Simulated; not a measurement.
# Counting the atoms in a cell of CaPd

CaPd (space group Pm3̄m, No. 221), with a = 3.468 Å. Cell and atoms were relaxed with PBEsol.

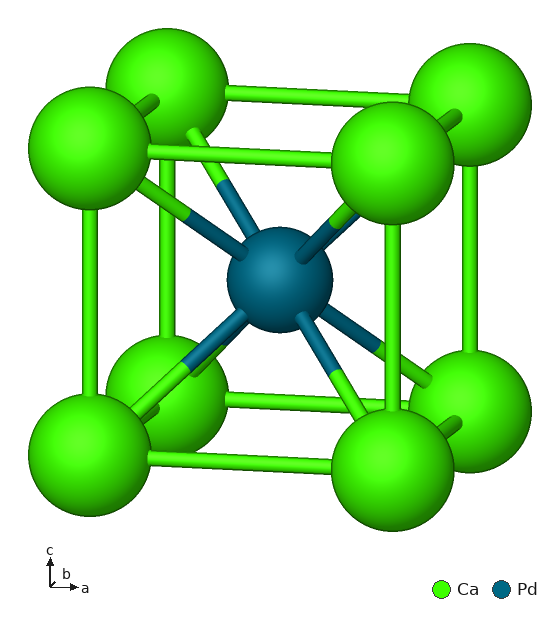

An atom on a face belongs half to this cell, one on an edge a quarter and one at a corner an eighth, since the neighbouring cells share it. That gives:

| element | place | drawn | share of each | atoms |
| --- | --- | --- | --- | --- |
| Ca | at a corner | 8 | 1/8 | 1 |
| Pd | inside | 1 | 1 | 1 |

So the cell holds 1 Ca and 1 Pd, which is one formula unit of CaPd.

Its volume is 41.72 Å³ and the atoms in it weigh 146.50 u, so the density is 146.50 × 1.6605 / 41.72 = 5.83 g/cm³.

Whether CaPd takes this structure at room conditions isn't tested here.

The run (cell relaxation, PBEsol, CaPd, 2 atoms, k-mesh 12×12×12, cutoff 420 eV) took 3.2 s on 4 threads of Arm Neoverse V2, shared host.
